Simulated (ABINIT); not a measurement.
Re: positron calculation (part 1 of 2)

The run: positron calculation of Re (P6₃/mmc, 4 atoms in the cell). Method and program: Kohn-Sham DFT of a periodic cell, PBEsol, JTH PAW PBE v2.0, no spin polarisation (ABINIT 10.8.3).

The structure derives from a Materials Project entry.

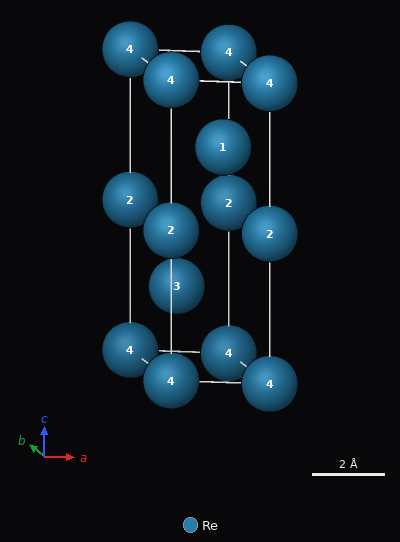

Figure 1. The input geometry (spheres-only view of the cell of the calculation, seen slightly off an axis; atoms are numbered from 1 in the order of the input). An atom can appear more than once, as a periodic image.

### Summary

- outcome: converged
- space group (tolerance 0.01 Å): P6₃/mmc (194)
- electrons treated: 60
- free energy: −8740.3675 eV
- positron lifetime (one of the program's estimates): 94.7 ps
- Fermi energy: 10.197 eV
- gap on the k-point mesh: none (metallic)
- pressure: −7.45 GPa
- largest force (length of the vector): under 0.001 eV/Å
- hardware: 1 thread of Arm Neoverse V1, 24 GiB of memory available, shared host

Points of doubt noted for this run: cutoff too low for stress; PAW basis incomplete for positron. Spin–orbit coupling is left out, which matters for Re. The cell is under a tension of 7.4 GPa at this level, so it is not at its equilibrium volume.

### Input file
```
# Datasets
ndtset 2

# Pseudopotentials
pp_dirpath "./"
pseudos "Re.GGA_PBE-JTH.xml"

# Structure
acell 3*1.0
rprim
     5.2277145291     0.0000000000     0.0000000000
    -2.6138572644     4.5273335859     0.0000000000
     0.0000000000     0.0000000000    16.8919692228
ntypat 1
znucl 75
natom 4
typat 1 1 1 1
xred
            2/3            1/3            3/4
            0.0            0.0            1/2
            1/3            2/3            1/4
            0.0            0.0            0.0

# Plane-wave basis
ecut 19.0
pawecutdg 38.0

# Exchange and correlation
ixc -116133

# SCF cycle
nstep 80

# Output
iomode 3
prteig 0
prtebands 0
prtwf 0

# Dataset 1: electrons
kptopt1 1
ngkpt1 8 8 2
nshiftk1 1
shiftk1 0.0 0.0 0.0
nband1 36
occopt1 3
tsmear1 0.1 eV
tolvrs1 1.0e-10
prtden1 1

# Dataset 2: positron in the electrons' density
positron2 1
ixcpositron2 1
getden2 1
kptopt2 0
nkpt2 1
kpt2 0.0 0.0 0.0
nband2 1
occopt2 2
occ2 1.0
posocc2 1.0
toldfe2 1.0e-7
nline2 10
nnsclo2 2
optforces2 0
optstress2 0
prtden2 0
```

Launch command:
```bash
abinit run.abi > log 2>&1
```

### Output
```
.Version 10.8.3 of ABINIT
 DATASET    1 : space group P6_3/m m c (#194); Bravais hP (primitive hexag.)
================================================================================
 Values of the parameters that define the memory need for DATASET  1.
     intxc =       0    ionmov =       0      iscf =      17    lmnmax =      18
     lnmax =       6     mgfft =      72  mpssoang =       3    mqgrid =    4688
     natom =       4  nloc_mem =       2    nspden =       1   nspinor =       1
    nsppol =       1      nsym =      24    n1xccc =       1    ntypat =       1
    occopt =       3   xclevel =       2
       mpw =        1601          nfft =       41472          nkpt =          20
 PAW method is used; the additional fine FFT grid is defined by:
   mgfftf=        96    nfftf =     86400
================================================================================
================================================================================

 DATASET    2 : space group P6_3/m m c (#194); Bravais hP (primitive hexag.)
================================================================================
 Values of the parameters that define the memory need for DATASET  2.
     intxc =       0    ionmov =       0      iscf =      17    lmnmax =      18
     lnmax =       6     mgfft =      72  mpssoang =       3    mqgrid =    4688
     natom =       4  nloc_mem =       2    nspden =       1   nspinor =       1
    nsppol =       1      nsym =      24    n1xccc =       1    ntypat =       1
    occopt =       2   xclevel =       2
       mpw =         797          nfft =       41472          nkpt =           1
 PAW method is used; the additional fine FFT grid is defined by:
   mgfftf=        96    nfftf =     86400
================================================================================
================================================================================

--------------------------------------------------------------------------------
------------- Echo of variables that govern the present computation ------------
--------------------------------------------------------------------------------
 -outvars: echo values of preprocessed input variables --------
            acell      1.0000000000E+00  1.0000000000E+00  1.0000000000E+00 Bohr
              amu      1.86207000E+02
             ecut      1.90000000E+01 Hartree
           getden1          0
           getden2          1
              ixc     -116133
           jdtset        1    2
           kptopt1          1
           kptopt2          0
         kptrlatt        8    0    0      0    8    0      0    0    2
          kptrlen1     3.37839384E+01
          kptrlen2     3.00000000E+01
            natom           4
            nband1         36
            nband2          1
           ndtset           2
            ngfft          24      24      72
          ngfftdg          30      30      96
             nkpt1         20
             nkpt2          1
            nline1          4
            nline2         10
           nnsclo1          0
           nnsclo2          2
            nstep          80
             nsym          24
           ntypat           1
           occopt1          3
           occopt2          2
        optforces1          2
        optforces2          0
        optstress1          1
        optstress2          0
        pawecutdg      3.80000000E+01 Hartree
         positron1          0
         positron2          1
           prtden1          1
           prtden2          0
        prtebands           0
           prteig           0
            prtwf           0
            rprim      5.2277145291E+00  0.0000000000E+00  0.0000000000E+00
                      -2.6138572644E+00  4.5273335859E+00  0.0000000000E+00
                       0.0000000000E+00  0.0000000000E+00  1.6891969223E+01
           shiftk1     0.00000000E+00  0.00000000E+00  0.00000000E+00
           shiftk2     5.00000000E-01  5.00000000E-01  5.00000000E-01
          spgroup         194
           toldfe1     0.00000000E+00 Hartree
           toldfe2     1.00000000E-07 Hartree
           tolvrs1     1.00000000E-10
           tolvrs2     0.00000000E+00
           tsmear1     3.67493222E-03 Hartree
           tsmear2     1.00000000E-02 Hartree
            typat      1  1  1  1
           useylm           1
           xangst      1.3831936960E+00  7.9858725273E-01  6.7041338654E+00
                       0.0000000000E+00  0.0000000000E+00  4.4694225770E+00
                       5.2917671142E-11  1.5971745055E+00  2.2347112885E+00
                       0.0000000000E+00  0.0000000000E+00  0.0000000000E+00
            xcart      2.6138572646E+00  1.5091111953E+00  1.2668976917E+01
                       0.0000000000E+00  0.0000000000E+00  8.4459846114E+00
                       9.9999905679E-11  3.0182223906E+00  4.2229923057E+00
                       0.0000000000E+00  0.0000000000E+00  0.0000000000E+00
             xred      6.6666666667E-01  3.3333333333E-01  7.5000000000E-01
                       0.0000000000E+00  0.0000000000E+00  5.0000000000E-01
                       3.3333333333E-01  6.6666666667E-01  2.5000000000E-01
                       0.0000000000E+00  0.0000000000E+00  0.0000000000E+00
            znucl       75.00000

================================================================================

 chkinp: Checking input parameters for consistency, jdtset=   1.

 chkinp: Checking input parameters for consistency, jdtset=   2.

================================================================================
== DATASET  1 ==================================================================

--- !DatasetInfo
iteration_state: {dtset: 1, }
dimensions: {natom: 4, nkpt: 20, mband: 36, nsppol: 1, nspinor: 1, nspden: 1, mpw: 1601, }
cutoff_energies: {ecut:  19.0, pawecutdg:  38.0, }
electrons: {nelect:   6.00000000E+01, charge:   0.00000000E+00, occopt:   3.00000000E+00, tsmear:   3.67493222E-03, }
meta: {optdriver: 0, ionmov: 0, optcell: 0, iscf: 17, paral_kgb: 0, }
...

 Real(R)+Recip(G) space primitive vectors, cartesian coordinates (Bohr,Bohr^-1):
 R(1)=  5.2277145  0.0000000  0.0000000  G(1)=  0.1912882  0.1104403  0.0000000
 R(2)= -2.6138573  4.5273336  0.0000000  G(2)=  0.0000000  0.2208806  0.0000000
 R(3)=  0.0000000  0.0000000 16.8919692  G(3)=  0.0000000  0.0000000  0.0591997
 Unit cell volume ucvol=  3.9979250E+02 bohr^3
 Angles (23,13,12)=  9.00000000E+01  9.00000000E+01  1.20000000E+02 degrees

 Coarse grid specifications (used for wave-functions):

 getcut: wavevector=  0.0000  0.0000  0.0000  ngfft=  24  24  72
         ecut(hartree)=     19.000   => boxcut(ratio)=   2.17225

 Fine grid specifications (used for densities):

 getcut: wavevector=  0.0000  0.0000  0.0000  ngfft=  30  30  96
         ecut(hartree)=     38.000   => boxcut(ratio)=   2.04802

--- Pseudopotential description ------------------------------------------------
- pspini: atom type   1  psp file is ./Re.GGA_PBE-JTH.xml
 Pseudopotential format is: paw10
 basis_size (lnmax)=  6 (lmn_size= 18), orbitals=   0   0   1   1   2   2
 Spheres core radius: rc_sph= 2.21457510
 Shapefunction is BESSEL type: shapef(r,l)=aa(1,l)*jl(q(1,l)*r)+aa(2,l)*jl(q(2,l)*r)
 Radius for shape functions =  2.01218764
 Compensation charge density is not taken into account in XC energy/potential

   1.15832311E+04                                ecore*ucvol(ha*bohr**3)
--------------------------------------------------------------------------------

================================================================================

--- !BeginCycle
iteration_state: {dtset: 1, }
solver: {iscf: 17, nstep: 80, nline: 4, wfoptalg: 10, }
tolerances: {tolvrs: 1.00E-10, }
...

     iter   Etot(hartree)      deltaE(h)  residm     nres2
 ETOT  1  -319.68342842881    -3.197E+02 2.161E+00 1.633E+01
 ETOT  2  -321.20230584718    -1.519E+00 4.190E-02 2.623E+00
 ETOT  3  -321.20255822833    -2.524E-04 2.166E-02 7.301E-01
 ETOT  4  -321.20305633074    -4.981E-04 6.075E-03 1.930E-01
 ETOT  5  -321.20257084149     4.855E-04 1.138E-03 1.906E-03
 ETOT  6  -321.20258234627    -1.150E-05 4.253E-04 3.988E-04
 ETOT  7  -321.20258240403    -5.776E-08 1.921E-04 5.904E-05
 ETOT  8  -321.20258240889    -4.862E-09 2.052E-04 1.274E-06
 ETOT  9  -321.20258240782     1.066E-09 9.885E-05 3.822E-08
 ETOT 10  -321.20258240785    -2.711E-11 1.138E-04 4.522E-09
 ETOT 11  -321.20258240786    -8.754E-12 5.112E-05 1.347E-10
 ETOT 12  -321.20258240786    -1.364E-12 5.719E-05 5.111E-12

 At SCF step   12       nres2   =  5.11E-12 < tolvrs=  1.00E-10 =>converged.

 Cartesian components of stress tensor (hartree/bohr^3)
  sigma(1 1)=  2.39282371E-04  sigma(3 2)=  0.00000000E+00
  sigma(2 2)=  2.39282372E-04  sigma(3 1)=  0.00000000E+00
  sigma(3 3)=  2.80862980E-04  sigma(2 1)= -2.40900397E-12

--- !ResultsGS
iteration_state: {dtset: 1, }
comment   : Summary of ground state results
lattice_vectors:
- [  5.2277145,   0.0000000,   0.0000000, ]
- [ -2.6138573,   4.5273336,   0.0000000, ]
- [  0.0000000,   0.0000000,  16.8919692, ]
lattice_lengths: [   5.22771,    5.22771,   16.89197, ]
lattice_angles: [ 90.000,  90.000, 120.000, ] # degrees, (23, 13, 12)
lattice_volume:   3.9979250E+02
convergence: {deltae: -1.364E-12, res2:  5.111E-12, residm:  5.719E-05, diffor: null, }
etotal    :  -3.21202582E+02
entropy   :   0.00000000E+00
fermie    :   3.74716562E-01
cartesian_stress_tensor: # hartree/bohr^3
- [  2.39282371E-04,  -2.40900397E-12,   0.00000000E+00, ]
- [ -2.40900397E-12,   2.39282372E-04,   0.00000000E+00, ]
- [  0.00000000E+00,   0.00000000E+00,   2.80862980E-04, ]
pressure_GPa:  -7.4477E+00
xred      :
- [  6.6667E-01,   3.3333E-01,   7.5000E-01, Re]
- [  0.0000E+00,   0.0000E+00,   5.0000E-01, Re]
- [  3.3333E-01,   6.6667E-01,   2.5000E-01, Re]
- [  0.0000E+00,   0.0000E+00,   0.0000E+00, Re]
cartesian_forces: # hartree/bohr
- [  1.41644581E-28,  -2.75073262E-28,   5.60404222E-31, ]
- [ -1.28767801E-29,   5.20408873E-29,   6.22671357E-32, ]
- [ -1.15891021E-28,   1.70991487E-28,  -6.84938493E-31, ]
- [ -1.28767801E-29,   5.20408873E-29,   6.22671357E-32, ]
force_length_stats: {min:   5.36103469E-29, max:   3.09400712E-28, mean:   1.55796715E-28, }
...

 Integrated electronic density in atomic spheres:
 ------------------------------------------------
 Atom  Sphere_radius  Integrated_density
    1        2.21458         12.09135860
    2        2.21458         12.11006772
    3        2.21458         12.09135860
    4        2.21458         12.11006772

================================================================================

 ----iterations are completed or convergence reached----

 Mean square residual over all n,k,spin=   13.721E-08; max=  57.193E-06
 reduced coordinates (array xred) for    4 atoms
       0.666666666667      0.333333333333      0.750000000000
       0.000000000000      0.000000000000      0.500000000000
       0.333333333333      0.666666666667      0.250000000000
       0.000000000000      0.000000000000      0.000000000000
 rms dE/dt=  6.5498E-28; max dE/dt=  1.8849E-27; dE/dt below (all hartree)
    1      -0.000000000000      0.000000000000     -0.000000000000
    2       0.000000000000      0.000000000000      0.000000000000
    3       0.000000000000     -0.000000000000      0.000000000000
    4       0.000000000000      0.000000000000      0.000000000000

 cartesian coordinates (angstrom) at end:
    1      1.38319369604120     0.79858725272958     6.70413386543730
    2      0.00000000000000     0.00000000000000     4.46942257695820
    3      0.00000000005292     1.59717450545915     2.23471128847910
    4      0.00000000000000     0.00000000000000     0.00000000000000
```
